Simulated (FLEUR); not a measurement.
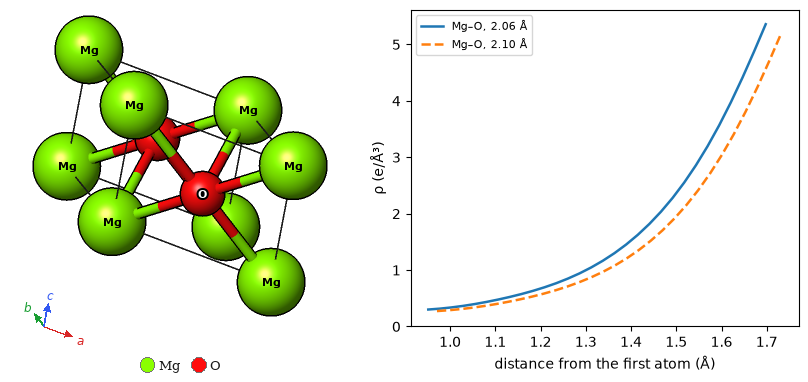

*MgO. Electron density along straight lines between neighbouring atoms. The curves leave out the atomic cores. The structure is drawn too.*

Space group P-1; a structure from a database of computed crystals, not necessarily the ambient phase; changed on purpose from its base cell (cell strained at random at fixed volume).

The calculation used Kohn-Sham DFT of a periodic cell, PBE with D3, all-electron (FLEUR).

Question: Compare the contacts.

Answer: Mg–O (2.06 Å): ρ at the midpoint is about 0.37 e/Å³.
Mg–O (2.10 Å): ρ at the midpoint is about 0.33 e/Å³.

Run time: the PBE+D3 band structure behind this (2 atoms in its input) took 62 s on one thread of Arm Neoverse V2. Command: `inpgen -f crystal.txt -profile moderate; fleur_MPI; fleur_MPI (bands)`. The host was shared with other jobs.
